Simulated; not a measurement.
TiRh: single-point calculation

System: TiRh (P4/mmm, 2 atoms in the cell).
Method: DFT r2SCAN, scalar-relativistic, plane waves, PAW, no spin polarisation.

The structure derives from an entry of the Crystallography Open Database. It belongs to a series of runs on one base structure; here: bands on a fine mesh, Fermi surface. Figures and captions count atoms from 1; the log counts them from 0 in places.

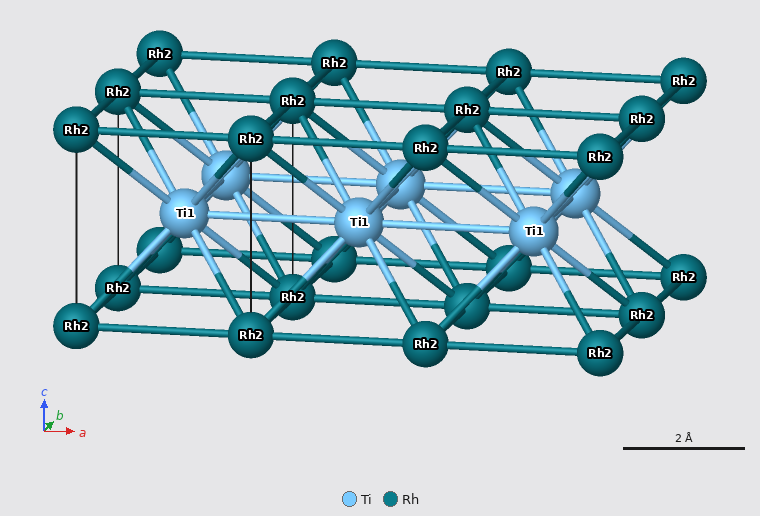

*The structure as given in the input (ball-and-stick view of the cell of the calculation, repeated 3 × 2 × 1, seen slightly off an axis; atoms are numbered from 1 in the order of the input). An atom can appear more than once, as a periodic image.*

**Input file**
```yaml
crystal:
  lattice:
    - [2.9880005861, 0.0, 0.0]
    - [0.0, 2.9880005861, 0.0]
    - [0.0, 0.0, 3.3500006571]
  atoms:
    - { symbol: Ti, position: [0.5, 0.5, 0.5] }
    - { symbol: Rh, position: [0.0, 0.0, 0.0] }
basis:
  ecutwfc: 500
  ecutrho_ratio: 4
kpoints:
  mp_grid: { grid: [12, 12, 10] }
hamiltonian:
  xc: r2scan
scf:
  occupations: { method: gaussian, width: 0.05 }
output:
  forces: true
  stress: true
  eigenvalues: true
  eigenstates:
    nscf_kmesh: { grid: [20, 20, 18] }
    de_dk: true
    e_range: [-2.5, 2.5]
  write_density: true
  write_potential: true
  elf: true
  volumetric_format: npy
```

Launch command:
```bash
dft run input.yaml --threads 4 --pin off --max-ram 9216MiB --backend cpu --events-out ev --progress --plain --runs-dir out
```

**The program's output**
```
Engine: dft, aarch64-unknown-linux-gnu
Pseudopotentials: kind: paw
Pseudopotential: Ti, paw, valence charge 12, recommended cutoff 500 eV (meta_gga), Ti.paw
Pseudopotential: Rh, paw, valence charge 17, recommended cutoff 500 eV (meta_gga), Rh.paw
Functional definition: r2SCAN
  parameter k0 = 0.174
  parameter k1 = 0.065
  parameter a1 = 4.9479
  exchange = r2scan_x(k0 = k0, k1 = k1, a1 = a1)
  correlation = r2scan_c
Crystal: 2 atoms, lattice volume = 29.909 Å³
Basis set: ecut = 500 eV, 757 PW (Γ), exchange–correlation on 96×96×100 points (64 copies of the dense FFT grid, shifted against one another)
Bands: 19, of which v1, the nominal top of the filled ones, is band 15 counted from 1 (14 counted from 0)
Symmetry: 16 space group operations
Space group: P4/mmm (ITA 123), of the structure as read, at distance tolerance 3.1e-5 Å
k-points: 168 of 1440
Non-local potential: Ti, projectors of the file, l = 0: 3, l = 1: 2, l = 2: 3, l = 3: 1
Non-local potential: Rh, projectors of the file, l = 0: 3, l = 1: 2, l = 2: 2, l = 3: 1
PAW form: soft (Blöchl's): semilocal exchange-correlation on the pseudo side does not see the compensation charge
PAW frozen core: Ti, regenerated for the run's functional (the file was generated under x = pbe(κ = 0.804, μ = 0.2195149727645171), c = pbe(β = 0.06672455060314922))
PAW frozen core: Rh, regenerated for the run's functional (the file was generated under x = pbe(κ = 0.804, μ = 0.2195149727645171), c = pbe(β = 0.06672455060314922))
PAW one-centre angular grid: Ti, 590 points (default); XC on 160 Gauss nodes
PAW one-centre angular grid: Rh, 590 points (default); XC on 160 Gauss nodes
Initial density: superposition of atomic densities (neutral atoms: chi_scale 0, normalization atom), corrected by the library's trained network
Initial wavefunctions: pseudopotential atomic-orbital guess
Functional: x = r2scan, c = r2scan; τ floored in thin density (d = 2e-4 eV/Å³)
SCF iter   1: F=—  HF=-8921.250554 eV  |F-HF|=—  |Δ(HF+E_count)|=         —  Δρ=2.90e-2  dr2=4.11e-1  dr2_τ=2.77e-2  ethr=1.77e-3  ⟨swp⟩=4.6  Hψ=12704  notcnv=0
preconditioner: auto → none  [metal: Δε(μ)=0.002 eV  Ē_g=5.138 eV  σ=0.050 eV  W_gap=0.02  n_scr=6 (ndim 8)  ℏωp=24.5 eV  f_vac=0.000  D(μ)=2.72/eV (n_scr^D=28)  sad-step TF]
SCF iter   2: F=—  HF=-8921.244947 eV  |F-HF|=—  |Δ(HF+E_count)|=   5.61e-3  Δρ=2.31e-2  dr2=1.89e-1  dr2_τ=3.33e-2  ethr=1.42e-3  ⟨swp⟩=2.0  Hψ=5186  notcnv=0  defer=61
SCF iter   3: F=—  HF=-8921.232813 eV  |F-HF|=—  |Δ(HF+E_count)|=   1.21e-2  Δρ=3.89e-3  dr2=3.15e-3  dr2_τ=2.33e-4  ethr=6.53e-4  ⟨swp⟩=2.1  Hψ=4166  notcnv=0  defer=61
SCF iter   4: F=—  HF=-8921.233797 eV  |F-HF|=—  |Δ(HF+E_count)|=   9.83e-4  Δρ=3.62e-3  dr2=3.54e-3  dr2_τ=3.51e-4  ethr=1.09e-5  ⟨swp⟩=2.0  Hψ=4113  notcnv=0  defer=61
SCF iter   5: F=—  HF=-8921.233944 eV  |F-HF|=—  |Δ(HF+E_count)|=   1.47e-4  Δρ=5.58e-4  dr2=2.24e-5  dr2_τ=4.07e-6  ethr=1.09e-5  ⟨swp⟩=2.4  Hψ=4751  notcnv=0  defer=61
SCF iter   6: F=—  HF=-8921.233973 eV  |F-HF|=—  |Δ(HF+E_count)|=   2.93e-5  Δρ=1.23e-4  dr2=2.20e-6  dr2_τ=1.66e-7  ethr=7.72e-8  ⟨swp⟩=3.0  Hψ=5808  notcnv=0  defer=61
SCF iter   7: F=—  HF=-8921.233971 eV  |F-HF|=—  |Δ(HF+E_count)|=   2.28e-6  Δρ=3.15e-5  dr2=9.27e-8  dr2_τ=7.66e-9  ethr=7.60e-9  ⟨swp⟩=2.1  Hψ=4893  notcnv=0  defer=61
SCF iter   8: F=—  HF=-8921.233971 eV  |F-HF|=—  |Δ(HF+E_count)|=   9.85e-8  Δρ=5.38e-6  dr2=7.48e-9  dr2_τ=7.65e-10  ethr=3.20e-10  ⟨swp⟩=2.0  Hψ=4788  notcnv=0  defer=61
SCF iter   9: F=—  HF=-8921.233971 eV  |F-HF|=—  |Δ(HF+E_count)|=   1.45e-9  Δρ=7.95e-7  dr2=1.50e-10  dr2_τ=1.09e-11  ethr=2.58e-11  ⟨swp⟩=2.3  Hψ=4727  notcnv=0  defer=61
SCF iter  10: F=-8921.233971 eV  HF=-8921.233971 eV  |F-HF|=3.64e-12  |Δ(HF+E_count)|=  2.55e-11  Δρ=1.68e-7  dr2=5.12e-12  dr2_τ=3.36e-13  ethr=1.00e-12  ⟨swp⟩=6.4  Hψ=13424  notcnv=0
SCF 1 converged in 10 iterations: F = -8921.233971 eV  dr2 = 5.12e-12
  greatest PAW one-centre occupation: 1.000 electrons in one spin orbital (limit 2), on the Ti atom at site 0 (counted from 0), in its partial waves of l = 1
```

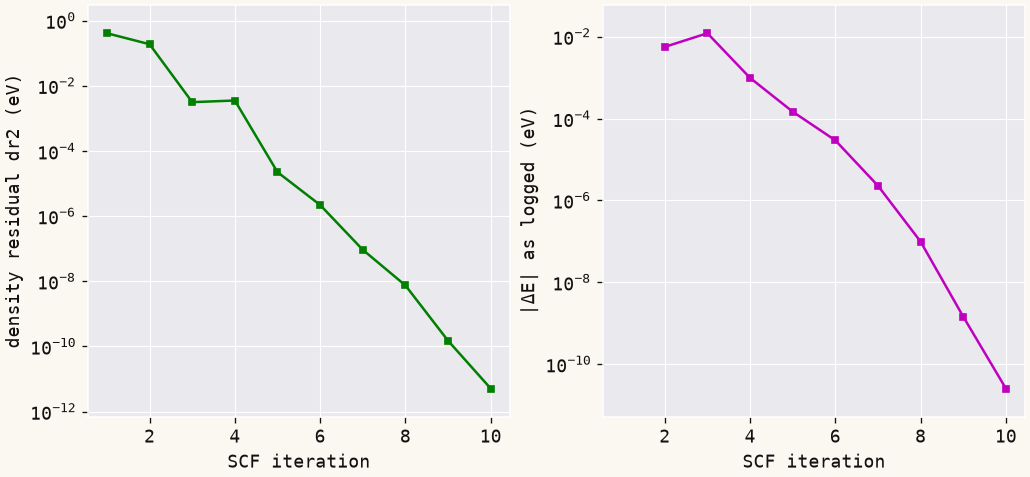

*Convergence of the self-consistent field: density residual dr2 and size of the energy change against the SCF iteration.*

The residual falls almost steadily, with no more than small rises.

```
NSCF: frozen V_eff on 660 k-points
SCF converged after 10 iterations
Free energy (F): -8921.233971 eV
Harris-Foulkes:  -8921.233971 eV  (|F-HF|=3.64e-12)
Internal energy: -8921.230960 eV  (E = F + TS)
E sigma→0 (E₀):  -8921.232465 eV
Entropy (-TS):   -0.003011 eV (-1.505 meV/atom)
Fermi energy:    18.486642 eV
--- Per-component energies (eV) ---
  E_band       = -290.733127
  E_kinetic    = 845.756258
  E_local      = -2472.493778  (includes V_loc(G=0)·N_el)
  E_nonlocal   = 360.927896
  E_hartree    = 923.412733
  E_xc         = -310.638648
  E_vxc        = -448.806026  (∫ρ·V_xc dr)
  E_paw        = -4660.234744  (= ΣΔE_a)
  E_vpaw       = -453.769102  (= ΣTr[D̂ρ^β])
  E_aug_tail   = 0.000750  (compensation charges beyond the density's cutoff)
  E_vtau       = 30.825487  (kinetic-family band-sum trace: ∫τ·v_τ [+ j·A + Jᵃ·Aᵃ] dr)
  E_ewald      = -3607.338010
  E_core_change = -0.623417  (= ΣΔE_core)
  E_smearing   = -0.003011  (= −TS)
  E_closure    = -0.000000  (closes the sum)
  Σ components = -8921.233971   (vs F -8921.233971, Δ=0.00e0)
--- Forces (eV/Å), atoms counted from 1 ---
  atom   1  Ti     0.00000000     0.00000000     0.00000000
  atom   2  Rh     0.00000000     0.00000000     0.00000000
  max |Σ_I F_I| component: 1.89e-29 eV/Å
--- Stress (GPa, compression-positive) ---
       -3.989893       0.000000       0.000000
        0.000000      -3.989893       0.000000
        0.000000       0.000000      -1.433047
  P = ⅓ Tr σ = -3.1376 GPa (-31.376 kbar)
--- Band table (eV; the first three rows and the last of 168) ---
  k-point 0: bands = ["-62.7383", "-41.5177", "-29.8010", "-29.7733", "-29.7733", "-16.6399", "-16.5416", "-16.5416", "10.5855", "12.9896", "13.1413", "15.8536", "15.8536", "16.5337", "18.8240", "19.7702", "21.0706", "21.1326", "21.1326"]
  k-point 1: bands = ["-62.7381", "-41.5174", "-29.8039", "-29.7728", "-29.7728", "-16.6512", "-16.5419", "-16.5419", "10.7605", "13.0912", "13.2121", "15.8623", "15.8623", "16.5670", "18.6858", "19.7412", "20.9113", "20.9113", "21.0156"]
  k-point 2: bands = ["-62.7375", "-41.5166", "-29.8116", "-29.7715", "-29.7715", "-16.6806", "-16.5427", "-16.5427", "11.2614", "13.3712", "13.4133", "15.8895", "15.8895", "16.6577", "18.3123", "19.6089", "20.3928", "20.3928", "20.8685"]
  k-point 167: bands = ["-62.7146", "-41.4507", "-29.8985", "-29.8985", "-29.8099", "-16.7988", "-16.7988", "-16.6917", "13.8739", "14.3159", "14.3159", "16.3291", "16.7991", "16.7991", "17.3843", "18.0512", "20.8545", "21.3771", "27.4330"]
--- Fermi surface from the table of eigenstates, both spin states counted (twice the sheets' area in a run without spin) ---
  How far the three rows differ hints at the mesh's error and does not bound it.
  reading                E - E_F (eV)   area (Å⁻²)  resistivity times mean free path along x, y, z (Ω·m²), under one mean free path over the surface
  by tetrahedra               -0.0037       49.658  7.3629e-16  7.3629e-16  4.6369e-16
  by the states' slopes  not read: the table lacks a row of a band that the level cuts (widen output.eigenstates.e_range, raise output.eigenstates.top_band)
  on every second point       -0.0041       48.038  8.0122e-16  8.0122e-16  4.5089e-16
```

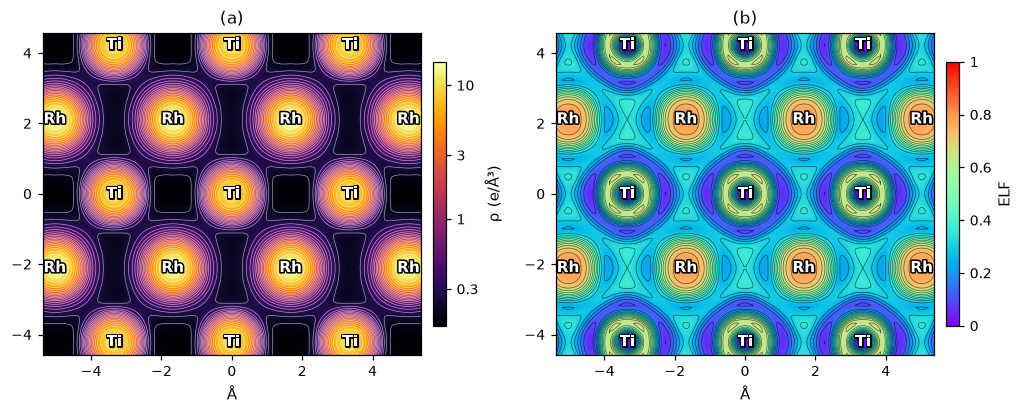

*(a) valence pseudo-density; (b) electron localisation function on the (110) plane of the conventional cell.*

Ti–Rh (2.70 Å): ρ is about 0.31 e/Å³ halfway; the ELF is about 0.25 at the midpoint (no localised pair between them). Away from the nuclei the density in this plane falls to 0.16 e/Å³ at its lowest. The strong features right at Ti and Rh lie inside the PAW spheres (semicore, d or f shells) and say nothing about bonding. In a PAW calculation such maps are meaningful between the atoms, not at the nuclei.

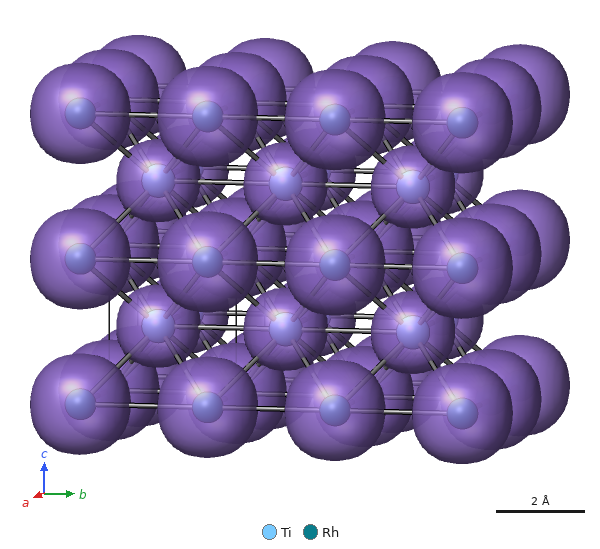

*Isosurface of the valence charge density (pseudo) at 0.4 e/Å³ (purple), seen slightly off an axis. Sticks mark near contacts. The outline is the cell set on symmetry axes.*

At this value the density breaks into separate islands; it holds about 85 % of the electrons treated as valence (semicore included). It is pinched off along the Ti–Rh (2.70 Å), Ti–Ti (2.99 Å) and Rh–Rh (2.99 Å) contacts. On the grid the lowest density along these lines, outside the cores, is 0.28 e/Å³ (Ti–Rh, 2.70 Å), 0.18 e/Å³ (Ti–Ti, 2.99 Å) and 0.27 e/Å³ (Rh–Rh, 2.99 Å).

**Key numbers**

```json
{"quantity": "outcome", "value": "converged"}
{"quantity": "space group (tolerance 0.01 Å)", "value": "P4/mmm (123)"}
{"quantity": "electrons treated", "value": "29"}
{"quantity": "free energy", "value": "−8921.2340 eV"}
{"quantity": "Fermi energy", "value": "18.487 eV"}
{"quantity": "gap on the k-point mesh", "value": "none (metallic)"}
{"quantity": "pressure", "value": "−3.14 GPa"}
{"quantity": "largest force (length of the vector)", "value": "under 0.001 eV/Å"}
{"quantity": "hardware", "value": "4 threads of Arm Neoverse V1, 24 GiB of memory available, shared host"}
{"quantity": "wall time", "value": "10 s (CPU time 38 s)"}
{"quantity": "peak memory", "value": "0.57 GiB"}
```
